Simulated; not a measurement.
**CsBr (Pm-3m): from the cell to its phonons**

How does CsBr (Pm-3m) vibrate, and is this structure a minimum?

Method: DFT PBE, scalar-relativistic, plane waves, PAW.

The database entry behind the starting cell differs from later determinations by our own check (0.1 to 0.3 % short, probably kX units), so it need not match the best structure at ambient conditions.

**1. Set-up**

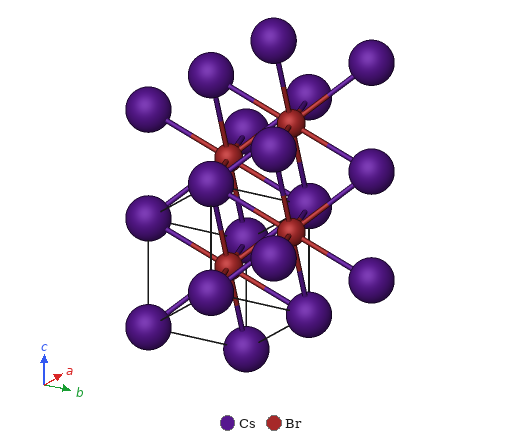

The starting structure, seen from a free direction (caesium purple, bromine red). 2×1×2 cells are drawn. Some periodic images of atoms are drawn too.

**2. Relaxation**

The cell and atoms are relaxed, since residual forces and stress would shift the frequencies.

File input.yaml:

```yaml
crystal:
  lattice:
    - [4.286, 0.0, 0.0]
    - [0.0, 4.286, 0.0]
    - [0.0, 0.0, 4.286]
  atoms:
    - { symbol: Cs, position: [0.0, 0.0, 0.0] }
    - { symbol: Br, position: [0.5, 0.5, 0.5] }
kpoints:
  mp_grid: { grid: [6, 6, 6] }
hamiltonian:
  xc: pbe
scf:
  occupations: { method: gaussian, width: 0.02 }
output:
  forces: true
  stress: true
  eigenvalues: true
relax:
  adjacent_minimum: "off"
  f_tol: 0.005
  max_steps: 80
  cell: { stress_tol: 0.05 }
```

Run with:

```
dft run input.yaml --threads 4 --pin off --max-ram 7168MiB --backend cpu --events-out ev --progress --plain --runs-dir out
```

Numbers of over 12 decimals in the logs are rounded to 6 here.

The program printed:

```text
Engine: dft, aarch64-unknown-linux-gnu
Pseudopotentials: kind: paw
Pseudopotential: Cs, paw, valence charge 9, recommended cutoff 420 eV (normal), Cs.paw
Pseudopotential: Br, paw, valence charge 7, recommended cutoff 420 eV (normal), Br.paw
Functional definition: PBE
  parameter kappa = 0.804
  parameter beta = 0.066725
  exchange = pbe_x(kappa = kappa, mu = beta*pi^2/3)
  correlation = pbe_c(beta = beta)
Crystal: 2 atoms, lattice volume = 78.733 Å³
Basis set: ecut = 420 eV, 1551 PW (Γ), exchange–correlation on 60×60×60 points (8 copies of the dense FFT grid, shifted against one another)
Bands: 12, of which v1, the nominal top of the filled ones, is band 8 counted from 1 (7 counted from 0)
Symmetry: 48 space group operations
Space group: Pm-3m (ITA 221), of the structure as read, at distance tolerance 4.3e-5 Å
k-points: 20 of 216
Non-local potential: Cs, projectors of the file, l = 0: 3, l = 1: 2, l = 2: 2, l = 3: 2
Non-local potential: Br, projectors of the file, l = 0: 2, l = 1: 2, l = 2: 2
PAW form: soft (Blöchl's): semilocal exchange-correlation on the pseudo side does not see the compensation charge
PAW one-centre angular grid: Cs, 194 points (default); XC on 64 Gauss nodes
PAW one-centre angular grid: Br, 110 points (default); XC on 64 Gauss nodes
Initial density: superposition of atomic densities (neutral atoms: chi_scale 0, normalization atom), corrected by the library's trained network
Initial wavefunctions: pseudopotential atomic-orbital guess
Functional: x = pbe(κ = 0.804, μ = 0.219515), c = pbe(β = 0.066725)
SCF iter   1: F=—  HF=-8457.464392 eV  |F-HF|=—  |Δ(HF+E_count)|=         —  Δρ=3.37e-4  dr2=1.00e-4  ethr=1.77e-3  ⟨swp⟩=8.1  Hψ=1735  notcnv=0
preconditioner: auto → Resta (q_TF=auto, 2.092 Å⁻¹)  ε∞=2.8  [insulator: Δε(μ)=4.534 eV  Ē_g=11.750 eV  σ=0.020 eV  W_gap=1.00  n_scr=18 (ndim 8)  ℏωp=15.7 eV  f_vac=0.000  D(μ)=0.00/eV (n_scr^D=0)  ε∞_Penn≈2.8]
SCF iter   2: F=—  HF=-8457.464764 eV  |F-HF|=—  |Δ(HF+E_count)|=   3.72e-4  Δρ=2.01e-4  dr2=3.84e-5  ethr=6.27e-7  ⟨swp⟩=3.2  Hψ=722  notcnv=0
SCF iter   3: F=—  HF=-8457.464882 eV  |F-HF|=—  |Δ(HF+E_count)|=   1.19e-4  Δρ=6.37e-5  dr2=3.34e-6  ethr=2.40e-7  ⟨swp⟩=2.0  Hψ=444  notcnv=0
SCF iter   4: F=—  HF=-8457.464882 eV  |F-HF|=—  |Δ(HF+E_count)|=   4.63e-7  Δρ=2.68e-5  dr2=4.88e-7  ethr=2.09e-8  ⟨swp⟩=2.1  Hψ=312  notcnv=0
iter 5 did not close the SCF: its close was put off for the readings that it lacked (scf_convergence_deferred on its scf_iter line)
SCF iter   5: F=-8457.464882 eV  HF=-8457.464882 eV  |F-HF|=4.45e-9  |Δ(HF+E_count)|=   6.81e-7  Δρ=3.64e-6  dr2=1.17e-8  ethr=3.05e-9  ⟨swp⟩=2.1  Hψ=385  notcnv=0
SCF iter   6: F=-8457.464882 eV  HF=-8457.464882 eV  |F-HF|=5.28e-11  |Δ(HF+E_count)|=   1.04e-8  Δρ=5.56e-7  dr2=2.46e-10  ethr=7.29e-11  ⟨swp⟩=2.9  Hψ=906  notcnv=0
SCF 1 converged in 6 iterations: F = -8457.464882 eV  dr2 = 2.46e-10
  greatest PAW one-centre occupation: 0.926 electrons in one spin orbital (limit 2), on the Cs atom at site 0 (counted from 0), in its partial waves of l = 0
relax step   1: F+E_penalty+E_count = -8457.46488248 eV  Δ(F+E_penalty+E_count) = +0.000e0 eV  max|allowed force component| = 2.787e-29 eV/Å  Δτ_max = 0.0000 Å  P = +1.053 GPa  Ω = 78.733 Å³  (6 SCF iters, dr2 threshold 1.00e-7 eV, accepted)
Crystal: 2 atoms, lattice volume = 80.952 Å³
Basis set: ecut = 420 eV, 1575 PW (Γ), exchange–correlation on 60×60×60 points (8 copies of the dense FFT grid, shifted against one another)
Initial density: handed on by an earlier stage of this run
Initial wavefunctions: those handed on with the density
iter 1 solved again at ethr=3.84e-6 eV; its pass at ethr=3.10e-3 eV (dr2=6.14e-4 eV) is discarded
SCF iter   1: F=—  HF=-8457.476412 eV  |F-HF|=—  |Δ(HF+E_count)|=         —  Δρ=4.81e-4  dr2=5.44e-4  ethr=3.84e-6  ⟨swp⟩=3.0  Hψ=2015  notcnv=0
preconditioner: auto → Resta (q_TF=auto, 2.082 Å⁻¹)  ε∞=2.7  [insulator: Δε(μ)=4.449 eV  Ē_g=11.700 eV  σ=0.020 eV  W_gap=1.00  n_scr=18 (ndim 8)  ℏωp=15.4 eV  f_vac=0.000  D(μ)=0.00/eV (n_scr^D=0)  ε∞_Penn≈2.7]
SCF iter   2: F=—  HF=-8457.476244 eV  |F-HF|=—  |Δ(HF+E_count)|=   1.69e-4  Δρ=2.24e-4  dr2=9.95e-5  ethr=3.40e-6  ⟨swp⟩=2.1  Hψ=293  notcnv=0
SCF iter   3: F=—  HF=-8457.476203 eV  |F-HF|=—  |Δ(HF+E_count)|=   4.11e-5  Δρ=8.36e-5  dr2=7.79e-6  ethr=6.22e-7  ⟨swp⟩=2.4  Hψ=332  notcnv=0
SCF iter   4: F=-8457.476203 eV  HF=-8457.476203 eV  |F-HF|=1.28e-7  |Δ(HF+E_count)|=   8.78e-8  Δρ=1.11e-5  dr2=1.01e-7  ethr=1.25e-9  ⟨swp⟩=5.2  Hψ=1528  notcnv=0
SCF 2 converged in 4 iterations: F = -8457.476203 eV  dr2 = 1.01e-7
  greatest PAW one-centre occupation: 0.925 electrons in one spin orbital (limit 2), on the Cs atom at site 0 (counted from 0), in its partial waves of l = 0
relax step   2: F+E_penalty+E_count = -8457.47620284 eV  Δ(F+E_penalty+E_count) = -1.132e-2 eV  max|allowed force component| = 2.712e-31 eV/Å  Δτ_max = 0.0000 Å  P = +0.602 GPa  Ω = 80.952 Å³  energy of the carried Pulay correction = -5.800e-5 eV  (4 SCF iters, dr2 threshold 2.00e-7 eV, accepted)
Crystal: 2 atoms, lattice volume = 84.119 Å³
Basis set: ecut = 420 eV, 1647 PW (Γ), exchange–correlation on 60×60×60 points (8 copies of the dense FFT grid, shifted against one another)
iter 1 solved again at ethr=6.37e-6 eV; its pass at ethr=3.10e-3 eV (dr2=1.02e-3 eV) is discarded
SCF iter   1: F=—  HF=-8457.483009 eV  |F-HF|=—  |Δ(HF+E_count)|=         —  Δρ=6.85e-4  dr2=1.17e-3  ethr=6.37e-6  ⟨swp⟩=2.1  Hψ=2007  notcnv=0
preconditioner: auto → Resta (q_TF=auto, 2.069 Å⁻¹)  ε∞=2.7  [insulator: Δε(μ)=4.316 eV  Ē_g=11.626 eV  σ=0.020 eV  W_gap=1.00  n_scr=18 (ndim 8)  ℏωp=15.1 eV  f_vac=0.000  D(μ)=0.00/eV (n_scr^D=0)  ε∞_Penn≈2.7]
SCF iter   2: F=—  HF=-8457.482644 eV  |F-HF|=—  |Δ(HF+E_count)|=   3.65e-4  Δρ=3.08e-4  dr2=2.10e-4  ethr=6.37e-6  ⟨swp⟩=2.0  Hψ=286  notcnv=0
SCF iter   3: F=—  HF=-8457.482583 eV  |F-HF|=—  |Δ(HF+E_count)|=   6.03e-5  Δρ=1.27e-4  dr2=1.72e-5  ethr=1.31e-6  ⟨swp⟩=2.6  Hψ=343  notcnv=0
SCF iter   4: F=—  HF=-8457.482585 eV  |F-HF|=—  |Δ(HF+E_count)|=   1.52e-6  Δρ=1.79e-5  dr2=2.23e-7  ethr=1.07e-7  ⟨swp⟩=2.2  Hψ=377  notcnv=0
SCF iter   5: F=-8457.482585 eV  HF=-8457.482585 eV  |F-HF|=3.17e-8  |Δ(HF+E_count)|=   2.28e-7  Δρ=5.55e-6  dr2=3.17e-8  ethr=1.25e-9  ⟨swp⟩=7.2  Hψ=1322  notcnv=0
SCF 3 converged in 5 iterations: F = -8457.482585 eV  dr2 = 3.17e-8
relax step   3: F+E_penalty+E_count = -8457.48258514 eV  Δ(F+E_penalty+E_count) = -6.382e-3 eV  max|allowed force component| = 2.301e-30 eV/Å  Δτ_max = 0.0000 Å  P = +0.072 GPa  Ω = 84.119 Å³  energy of the carried Pulay correction = -1.381e-4 eV  (5 SCF iters, dr2 threshold 2.00e-7 eV, accepted)
[...]
relax step   4: F+E_penalty+E_count = -8457.48268160 eV  Δ(F+E_penalty+E_count) = -9.646e-5 eV  max|allowed force component| = 1.364e-30 eV/Å  Δτ_max = 0.0000 Å  P = +0.006 GPa  Ω = 84.565 Å³  energy of the carried Pulay correction = -1.491e-4 eV  (4 SCF iters, dr2 threshold 1.28e-8 eV, accepted)
Initial wavefunctions: pseudopotential atomic-orbital guess (no wavefunctions were taken with the density)
iter 1 solved again at ethr=2.06e-6 eV; its pass at ethr=3.10e-3 eV (dr2=3.30e-4 eV) is discarded
SCF iter   1: F=—  HF=-8457.482792 eV  |F-HF|=—  |Δ(HF+E_count)|=         —  Δρ=2.22e-5  dr2=6.23e-8  ethr=2.06e-6  ⟨swp⟩=3.4  Hψ=2446  notcnv=0
eigensolver tolerance schedule: the retry pair's looser diagonalisation over-reported the residual by 5291.19 of it (diagonalisation noise at an unbounded share of the residual, at the tolerance the schedule requests for it); recorded, not acted on — ethr = c·dr2/N_el stays at c = 1.0e-1
preconditioner: auto → Resta (q_TF=auto, 2.067 Å⁻¹)  ε∞=2.7  [insulator: Δε(μ)=4.255 eV  Ē_g=11.599 eV  σ=0.020 eV  W_gap=1.00  n_scr=18 (ndim 8)  ℏωp=15.1 eV  f_vac=0.000  D(μ)=0.00/eV (n_scr^D=0)  ε∞_Penn≈2.7]
SCF iter   2: F=—  HF=-8457.482794 eV  |F-HF|=—  |Δ(HF+E_count)|=   1.66e-6  Δρ=1.22e-5  dr2=1.79e-8  ethr=3.89e-10  ⟨swp⟩=3.6  Hψ=538  notcnv=0
SCF iter   3: F=—  HF=-8457.482794 eV  |F-HF|=—  |Δ(HF+E_count)|=   1.79e-7  Δρ=7.01e-7  dr2=3.42e-10  ethr=1.12e-10  ⟨swp⟩=2.0  Hψ=380  notcnv=0
SCF iter   4: F=—  HF=-8457.482794 eV  |F-HF|=—  |Δ(HF+E_count)|=   1.01e-9  Δρ=2.87e-7  dr2=3.75e-11  ethr=2.14e-12  ⟨swp⟩=2.2  Hψ=374  notcnv=0
SCF iter   5: F=-8457.482794 eV  HF=-8457.482794 eV  |F-HF|=5.46e-12  |Δ(HF+E_count)|=  3.18e-10  Δρ=4.78e-8  dr2=2.37e-12  ethr=1.00e-12  ⟨swp⟩=6.2  Hψ=1152  notcnv=0
SCF 5 converged in 5 iterations: F = -8457.482794 eV  dr2 = 2.37e-12
relax step   5: F+E_penalty+E_count = -8457.48279371 eV  Δ(F+E_penalty+E_count) = -1.121e-4 eV  max|allowed force component| = 1.857e-30 eV/Å  Δτ_max = 0.0000 Å  P = +0.004 GPa  Ω = 84.565 Å³  stress off target by 4.42e-3 GPa  SCF on the basis re-selected at this cell (its energy is not comparable with the rows above)  (5 SCF iters)
basis re-selected at this cell: Δ(F+E_penalty+E_count) = -1.121e-4 eV, ΔP = -0.002 GPa vs the last step (what re-selecting the basis moved, of the pressure what is left beyond the Pulay correction that the steps carried, after the strain that the cell walked since its last selection, with what the two solves' SCF thresholds leave and, on support functions, any second-order correction that the steps lacked; it is no m [...]
SCF converged after 5 iterations
Free energy (F): -8457.482794 eV
Harris-Foulkes:  -8457.482794 eV  (|F-HF|=5.46e-12)
Internal energy: -8457.482794 eV  (E = F + TS)
E sigma→0 (E₀):  -8457.482794 eV
Fermi energy:    4.661044 eV
--- Per-component energies (eV) ---
  E_band       = -66.495726
  E_kinetic    = 276.188309
  E_local      = -440.802424  (includes V_loc(G=0)·N_el)
  E_nonlocal   = 100.227080
  E_hartree    = 130.647368
  E_xc         = -439.693846
  E_vxc        = -231.138965  (∫ρ·V_xc dr)
  E_paw        = -7313.280376  (= ΣΔE_a)
  E_vpaw       = -32.264471  (= ΣTr[D̂ρ^β])
  E_aug_tail   = -0.000002  (compensation charges beyond the density's cutoff)
  E_ewald      = -770.768903
  E_smearing   = -0.000000  (= −TS)
  E_closure    = 0.000000  (closes the sum)
  Σ components = -8457.482794   (vs F -8457.482794, Δ=0.00e0)
--- Forces (eV/Å), atoms counted from 1 ---
  atom   1  Cs     0.00000000    -0.00000000     0.00000000
  atom   2  Br    -0.00000000    -0.00000000    -0.00000000
  max |Σ_I F_I| component: 3.65e-30 eV/Å
--- Stress (GPa, compression-positive) ---
        0.004417      -0.000000       0.000000
       -0.000000       0.004417      -0.000000
        0.000000      -0.000000       0.004417
  P = ⅓ Tr σ = 0.0044 GPa (0.044 kbar)
--- Band table (eV; the first three rows and the last of 20) ---
  k-point 0: bands = [... 4 lower, -3.9678, 2.5130, 2.5130, 2.5130, 6.7884, 7.5105, 7.5105, 11.4336]
  k-point 1: bands = [... 4 lower, -3.9479, 2.1537, 2.4757, 2.4757, 7.3913, 7.6739, 8.0482, 11.2744]
  k-point 2: bands = [... 4 lower, -3.9075, 1.5853, 2.3986, 2.3986, 8.1048, 8.6602, 9.2555, 11.1310]
  k-point 19: bands = [... 4 lower, -4.3060, 1.5102, 1.5102, 1.5102, 10.5314, 10.5314, 10.5314, 11.3417]
--- Relaxed structure (4 steps of the walk, 4 accepted, 1 SCFs on fresh bases) ---
  F+E_penalty+E_count = -8457.48279371 eV   max|allowed force component| = 1.857e-30 eV/Å   (the final SCF, on the basis selected at the relaxed cell)
  cell:  # Å, volume = 84.5646 Å³
    - [4.389310, 0, 0]
    - [0, 4.389310, 0]
    - [0, 0.0, 4.389310]
  atoms:
    - { symbol: Cs, position: [0, 0, 0] }
    - { symbol: Br, position: [0.5, 0.5, 0.5] }
```

Elapsed: 2.2 s, on 4 threads of Arm Neoverse V1, shared host; peak memory 0.35 GiB; 7.5 s of CPU time.

Relaxation path:

```
step  energy less that of the first step (eV)  largest force component (eV/Å)  pressure (GPa)  volume (Å³)
   1                                   0.0000                          0.0000            1.05        78.73
   2                                  -0.0113                          0.0000            0.60        80.95
   3                                  -0.0177                          0.0000            0.07        84.12
   4                                  -0.0178                          0.0000            0.01        84.56
  5*                                  -0.0179                          0.0000            0.00        84.56
```

Relaxation steps marked * repeat the geometry before them on a plane-wave basis chosen anew for their cell, so energy and pressure can jump there.

Forces are held to the 48 operations that the run works with; a distortion that breaks them can't arise in this run.

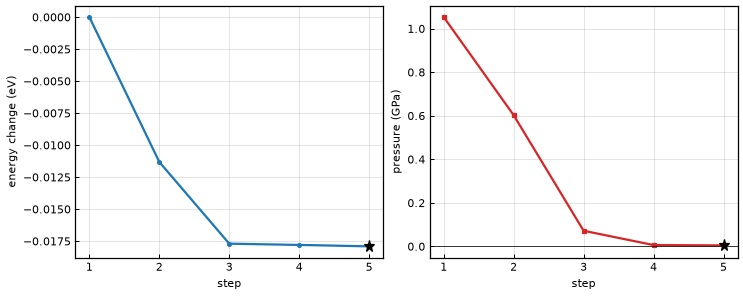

Energy and pressure along the relaxation. Stars mark steps on a basis chosen anew.

```
conventional cell, symmetrised  before  after  change
                         a (Å)   4.286  4.389  +2.4 %
                         b (Å)   4.286  4.389  +2.4 %
                         c (Å)   4.286  4.389  +2.4 %
              volume (Å³/atom)   39.37  42.28  +7.4 %
```

The relaxed structure:

```
Cs Br
1.0
     4.38931    0.00000    0.00000
     0.00000    4.38931    0.00000
     0.00000    0.00000    4.38931
Cs Br
1 1
Direct
  0.00000 0.00000 0.00000
  0.50000 0.50000 0.50000
```

This step gave:

- pressure: 0.004417 GPa
- gap on the k-mesh: 4.255 eV
- volume per atom: 42.28 Å³
- direct gap on mesh: 4.275 eV

In this step the volume went from 39.37 to 42.28 Å³/atom.

**3. Relaxing to small forces for the phonons**

Phonons need a cell at rest on their own settings, so the relaxation is repeated with tight tolerances on forces and stress on the k mesh and occupations of the first response run.

input.yaml, the sections that differ from step 2:

```yaml
crystal:
  lattice:
    - [4.3893097455, 0.0, 0.0]
    - [0.0, 4.3893097455, 0.0]
    - [0.0, 0.0, 4.3893097455]
  atoms:
    - { symbol: Cs, position: [0.0, 0.0, 0.0] }
    - { symbol: Br, position: [0.5, 0.5, 0.5] }
scf:
  occupations: { method: fixed }
relax:
  adjacent_minimum: "off"
  f_tol: 0.001
  max_steps: 60
  cell: { stress_tol: 0.01 }
# kpoints, hamiltonian, output: as in step 2
```

The program printed:

```text
[...]
Crystal: 2 atoms, lattice volume = 84.565 Å³
Basis set: ecut = 420 eV, 1647 PW (Γ), exchange–correlation on 60×60×60 points (8 copies of the dense FFT grid, shifted against one another)
Bands: 12, of which v1, the nominal top of the filled ones, is band 8 counted from 1 (7 counted from 0)
Symmetry: 48 space group operations
[...]
k-points: 20 of 216
[...]
k-point 19: bands = [... 4 lower, -4.3060, 1.5102, 1.5102, 1.5102, 10.5314, 10.5314, 10.5314, 11.3417]
--- Relaxed structure (1 steps of the walk, 1 accepted, 1 SCFs on fresh bases) ---
[...]
cell:  # Å, volume = 84.5646 Å³
    - [4.3893097455, 0.0, 0.0]
    - [0.0, 4.3893097455, 0.0]
    - [0.0, 0.0, 4.3893097455]
  atoms:
    - { symbol: Cs, position: [0.0, 0.0, 0.0] }
    - { symbol: Br, position: [0.500000, 0.500000, 0.500000] }
[key lines of the parts left out:]
SCF converged after 5 iterations
Free energy (F): -8457.482794 eV
Fermi energy:    2.533565 eV
P = ⅓ Tr σ = 0.0044 GPa (0.044 kbar)
```

Elapsed: 1.1 s, on 4 threads; peak memory 0.34 GiB.

Little changed from the start: no atom moved by 0.005 Å and no cell edge by 0.1 %.

Numbers from this step:

```yaml
pressure: 0.004418 GPa
```

The forces vanish by symmetry and the pressure is 0.004 GPa, within the tolerances set. The cell now holds 42.28 Å³/atom.

[end of part 1 of 3]

[Logs are printed without paths, hosts, clocks, repeated set-up lines and the standing remarks that a program may print on its own settings, such as how far it seeks lower states.]

[Hosts, paths, dates, database ids (printed as entryN), source tags and the programs' standing remarks are cut or masked in the printed files.]
